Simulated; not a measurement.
Run report: HgPt, single-point calculation

The run: single-point calculation of HgPt (2 atoms in the cell). Method and program: DFT, r2SCAN, plane waves, PAW, no spin polarisation.

The structure derives from an entry of the Crystallography Open Database. Figures and captions count atoms from 1; the log counts them from 0 in places.

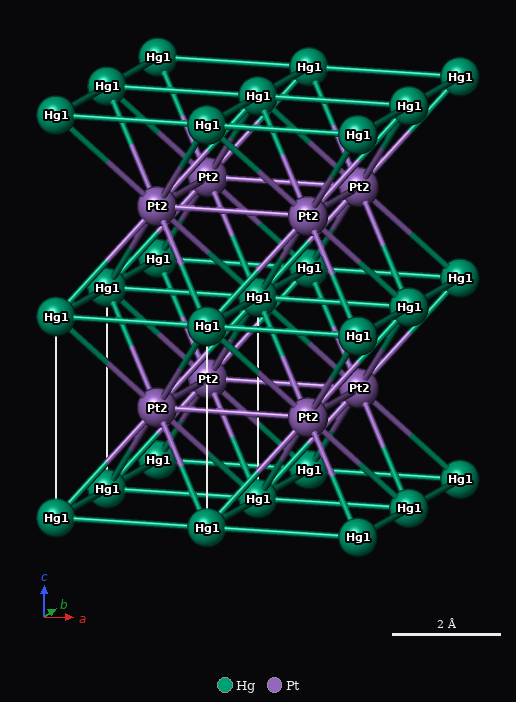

Fig. 1: The input geometry (ball-and-stick view of the cell of the calculation, repeated 2 × 2 × 2, seen slightly off an axis; atoms are numbered from 1 in the order of the input).

### Input file
```yaml
crystal:
  lattice:
    - [2.971, 0.0, 0.0]
    - [0.0, 2.971, 0.0]
    - [0.0, 0.0, 3.825]
  atoms:
    - { symbol: Hg, position: [0.0, 0.0, 0.0] }
    - { symbol: Pt, position: [0.5, 0.5, 0.5] }
  symmetry: { detect: false }
kpoints:
  mp_grid: { grid: [12, 12, 10] }
  band_path:
    path:
      - [0.0, 0.0, 0.0]
      - [0.0, 0.5, 0.0]
      - [0.5, 0.5, 0.0]
      - [0.0, 0.0, 0.0]
      - [0.0, 0.0, 0.5]
      - [0.0, 0.5, 0.5]
      - [0.5, 0.5, 0.5]
      - [0.0, 0.0, 0.5]
      - [0.0, 0.5, 0.0]
    npoints: 6
scf:
  occupations: { method: fermi_dirac, width: 0.05 }
hamiltonian:
  xc: r2scan
  pseudopotentials: { kind: paw }
output:
  forces: true
  stress: true
  eigenvalues: true
  efg: { contact_densities: true }
  populations: true
basis:
  xc_grid: 2
```

Run on 1 thread of Arm Neoverse V2, 24 GiB of memory available, shared host.

Launch command:
```bash
dft run input.yaml --threads 1 --pin off --max-ram 2048MiB --backend cpu --events-out ev --progress --plain --runs-dir out
```

### The program's output
```
Pt, Hg: output.efg is read without spin–orbit coupling, which moves field gradients at and beside such atoms by some per cent and up to a factor of two; PAW files take it under magnetization.noncollinear and magnetization.spin_orbit
Engine: dft, aarch64-unknown-linux-gnu
Pseudopotentials: kind: paw
Pseudopotential: Hg, paw, valence charge 20, recommended cutoff 500 eV (meta_gga), Hg.paw
Pseudopotential: Pt, paw, valence charge 18, recommended cutoff 500 eV (meta_gga), Pt.paw
Functional definition: r2SCAN
  parameter k0 = 0.174
  parameter k1 = 0.065
  parameter a1 = 4.9479
  exchange = r2scan_x(k0 = k0, k1 = k1, a1 = a1)
  correlation = r2scan_c
Crystal: 2 atoms, lattice volume = 33.763 Å³
Basis set: ecut = 500 eV, 845 PW (Γ), exchange–correlation on 48×48×60 points (8 copies of the dense FFT grid, shifted against one another)
Bands: 23, of which v1, the nominal top of the filled ones, is band 19 counted from 1 (18 counted from 0)
Symmetry: 1 space group operations
k-points: 724 of 1440 (time reversal used)
Non-local potential: Hg, projectors of the file, l = 0: 3, l = 1: 2, l = 2: 2, l = 3: 1
Non-local potential: Pt, projectors of the file, l = 0: 3, l = 1: 2, l = 2: 2, l = 3: 1
PAW form: soft (Blöchl's): semilocal exchange-correlation on the pseudo side does not see the compensation charge
PAW frozen core: Hg, regenerated for the run's functional (the file was generated under x = pbe(κ = 0.804, μ = 0.2195149727645171), c = pbe(β = 0.06672455060314922))
PAW frozen core: Pt, regenerated for the run's functional (the file was generated under x = pbe(κ = 0.804, μ = 0.2195149727645171), c = pbe(β = 0.06672455060314922))
PAW one-centre angular grid: Hg, 590 points (default); XC on 160 Gauss nodes
PAW one-centre angular grid: Pt, 590 points (default); XC on 160 Gauss nodes
Initial density: superposition of atomic densities (neutral atoms: chi_scale 0, normalization atom), corrected by the library's trained network
Initial wavefunctions: pseudopotential atomic-orbital guess
Functional: x = r2scan, c = r2scan; τ floored in thin density (d = 2e-4 eV/Å³)
SCF iter   1: F=—  HF=-26364.607446 eV  |F-HF|=—  |Δ(HF+E_count)|=         —  Δρ=1.36e-2  dr2=5.38e-2  dr2_τ=2.39e-2  ethr=1.77e-3  ⟨swp⟩=5.8  Hψ=65745  notcnv=0
preconditioner: auto → Kerker (q_TF=auto, 2.783 Å⁻¹)  [metal: Δε(μ)=0.025 eV  Ē_g=12.094 eV  σ=0.050 eV  W_gap=0.12  n_scr=14 (ndim 8)  ℏωp=30.0 eV  f_vac=0.000  D(μ)=0.54/eV (n_scr^D=2)]
SCF iter   2: F=—  HF=-26364.603276 eV  |F-HF|=—  |Δ(HF+E_count)|=   4.17e-3  Δρ=6.44e-3  dr2=9.86e-3  dr2_τ=1.57e-3  ethr=1.41e-4  ⟨swp⟩=2.3  Hψ=28162  notcnv=0  defer=44
SCF iter   3: F=—  HF=-26364.602730 eV  |F-HF|=—  |Δ(HF+E_count)|=   5.46e-4  Δρ=1.82e-3  dr2=7.09e-4  dr2_τ=8.87e-5  ethr=2.59e-5  ⟨swp⟩=2.0  Hψ=26803  notcnv=0  defer=44
SCF iter   4: F=—  HF=-26364.602939 eV  |F-HF|=—  |Δ(HF+E_count)|=   2.09e-4  Δρ=4.24e-4  dr2=3.79e-5  dr2_τ=6.63e-6  ethr=1.87e-6  ⟨swp⟩=2.3  Hψ=21885  notcnv=0  defer=44
SCF iter   5: F=—  HF=-26364.602989 eV  |F-HF|=—  |Δ(HF+E_count)|=   5.03e-5  Δρ=1.35e-4  dr2=4.92e-6  dr2_τ=2.77e-7  ethr=9.96e-8  ⟨swp⟩=2.0  Hψ=24014  notcnv=0  defer=44
SCF iter   6: F=—  HF=-26364.602997 eV  |F-HF|=—  |Δ(HF+E_count)|=   7.82e-6  Δρ=3.30e-5  dr2=2.88e-7  dr2_τ=2.28e-8  ethr=1.29e-8  ⟨swp⟩=2.0  Hψ=24606  notcnv=0  defer=44
SCF iter   7: F=-26364.602997 eV  HF=-26364.602997 eV  |F-HF|=1.21e-8  |Δ(HF+E_count)|=   3.46e-7  Δρ=1.11e-5  dr2=4.17e-8  dr2_τ=2.69e-9  ethr=2.63e-10  ⟨swp⟩=5.2  Hψ=66922  notcnv=0
SCF 1 converged in 7 iterations: F = -26364.602997 eV  dr2 = 4.17e-8
  greatest PAW one-centre occupation: 1.001 electrons in one spin orbital (limit 2), on the Hg atom at site 0 (counted from 0), in its partial waves of l = 0
```

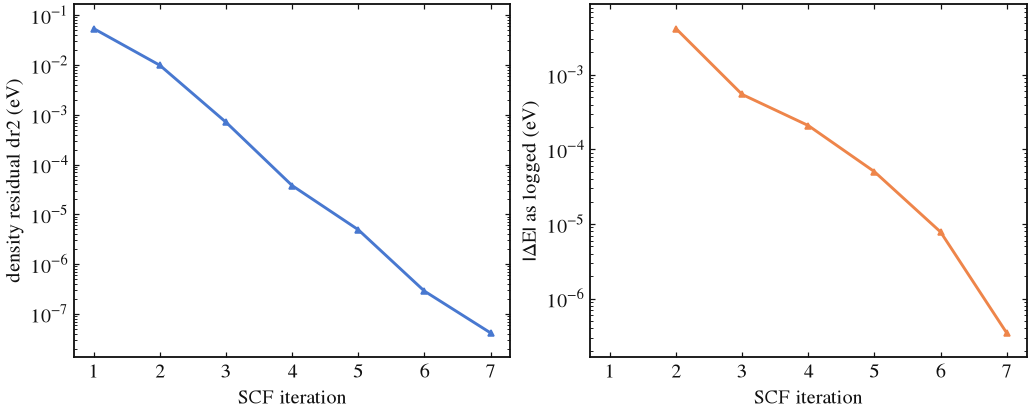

Fig. 2: Convergence of the self-consistent field: density residual dr2 and size of the energy change against the SCF iteration. The residual falls at every step.

```
NSCF: frozen V_eff on 49 k-points
SCF converged after 7 iterations
Free energy (F): -26364.602997 eV
Harris-Foulkes:  -26364.602997 eV  (|F-HF|=1.21e-8)
Internal energy: -26364.598670 eV  (E = F + TS)
E sigma→0 (E₀):  -26364.600833 eV
Entropy (-TS):   -0.004328 eV (-2.164 meV/atom)
Fermi energy:    21.231520 eV
--- Per-component energies (eV) ---
  E_band       = -463.218486
  E_kinetic    = 1245.318641
  E_local      = -3588.445293  (includes V_loc(G=0)·N_el)
  E_nonlocal   = 276.963632
  E_hartree    = 1473.561110
  E_xc         = -459.684370
  E_vxc        = -628.870752  (∫ρ·V_xc dr)
  E_paw        = -19451.040221  (= ΣΔE_a)
  E_vpaw       = -756.706538  (= ΣTr[D̂ρ^β])
  E_aug_tail   = 0.000550  (compensation charges beyond the density's cutoff)
  E_vtau       = 41.388821  (kinetic-family band-sum trace: ∫τ·v_τ [+ j·A + Jᵃ·Aᵃ] dr)
  E_ewald      = -5860.892296
  E_core_change = -0.380422  (= ΣΔE_core)
  E_smearing   = -0.004328  (= −TS)
  E_closure    = 0.000000  (closes the sum)
  Σ components = -26364.602997   (vs F -26364.602997, Δ=0.00e0)
--- Forces (eV/Å), atoms counted from 1 ---
  atom   1  Hg    -0.00000004     0.00000001     0.00000001
  atom   2  Pt    -0.00000001    -0.00000001     0.00000001
  max |Σ_I F_I| component: 4.15e-8 eV/Å
--- Stress (GPa, compression-positive) ---
        7.292120      -0.000000      -0.000000
       -0.000000       7.292119       0.000000
       -0.000000       0.000000       7.929536
  P = ⅓ Tr σ = 7.5046 GPa (75.046 kbar)
--- PAW observables at the nuclei: V_zz in 10²¹ V/m², potentials from the cell's mean, atoms counted from 1 ---
  atom   1  Hg V_zz =   -12.594377   η = 0.0000   by run symmetry: not_imposed
            electrostatic potential = -16803.546787 V   contact ρ = 14123055.772120 e/Å³
  atom   2  Pt V_zz =   +11.476659   η = 0.0000   by run symmetry: not_imposed
            electrostatic potential = -16127.178764 V   contact ρ = 12079019.925659 e/Å³
--- Band table (eV; the first three rows and the last of 724) ---
  k-point 0: bands = ["-96.4519", "-78.7377", "-44.2837", "-44.2837", "-44.2754", "-32.4340", "-32.3466", "-32.3466", "10.3130", "11.9817", "12.2170", "13.7322", "13.7322", "14.3624", "17.1103", "18.0011", "19.9294", "19.9294", "20.1780", "22.9593", "28.3660", "29.9913", "29.9913"]
  k-point 1: bands = ["-96.4519", "-78.7377", "-44.2837", "-44.2837", "-44.2755", "-32.4348", "-32.3467", "-32.3467", "10.4446", "12.0041", "12.2739", "13.7517", "13.7517", "14.3702", "17.0617", "17.9138", "19.8139", "19.8139", "20.1607", "22.1013", "29.4724", "30.2986", "30.2986"]
  k-point 2: bands = ["-96.4519", "-78.7377", "-44.2836", "-44.2836", "-44.2757", "-32.4367", "-32.3468", "-32.3468", "10.8213", "12.0645", "12.4440", "13.8045", "13.8045", "14.3906", "16.9338", "17.5956", "19.5254", "19.5254", "20.1152", "20.5772", "31.1618", "31.1618", "31.8078"]
  k-point 723: bands = ["-96.4484", "-78.7285", "-44.3372", "-44.3372", "-44.2666", "-32.4630", "-32.4630", "-32.4179", "12.3509", "12.9012", "12.9012", "14.3356", "15.1746", "16.0634", "16.5671", "16.5671", "19.3831", "21.1811", "23.1048", "26.5918", "27.4907", "27.4907", "27.6429"]
--- Löwdin populations: 2 sites ---
  site symbol       q [e]
     0     Hg     19.1567
     1     Pt     18.3897
  spilling = 0.011937 (of n_electrons = 38.000000)
```

### Results in brief

| quantity | value |
| --- | --- |
| outcome | converged |
| space group (tolerance 0.01 Å) | P4/mmm (123) |
| electrons treated | 38 |
| free energy | −26364.6030 eV |
| Fermi energy | 21.232 eV |
| pressure | 7.50 GPa |
| largest force (length of the vector) | under 0.001 eV/Å |
| wall time | 2 min |
| peak memory | 0.89 GiB |

Settings chosen away from the usual ones: basis.xc_grid = 2, crystal.symmetry = {"detect": false}. The program warns: the field gradients leave out spin–orbit coupling. Spin–orbit coupling is left out, which matters for Hg and Pt. The cell is under a pressure of 7.5 GPa at this level, so it is not at its equilibrium volume.
